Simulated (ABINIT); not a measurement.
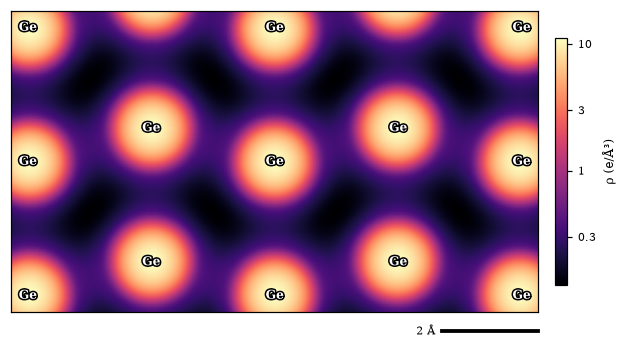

The picture shows: Ge. Valence electron density on the (100) plane of the conventional cell.

Space group I4₁/amd; a structure from a database of computed crystals, not necessarily the ambient phase.

Theory: ABINIT, ABINIT Kohn-Sham DFT of a periodic cell, PBEsol, JTH PAW PBE v2.0.

> What does the map show?

The plane passes through Ge nuclei. Ge–Ge (2.67 Å): ρ at the midpoint is about 0.34 e/Å³. Ge–Ge (2.79 Å): the density is about 0.26 e/Å³ at the midpoint. Between the atoms the lowest density in this plane is 0.12 e/Å³.

Timing: the PBEsol single point behind this (2 atoms in its input) needed 65 s of wall time on one thread of Arm Neoverse V1. The command was `abinit run.abi > log 2>&1`. The host was shared, so the time is rough.
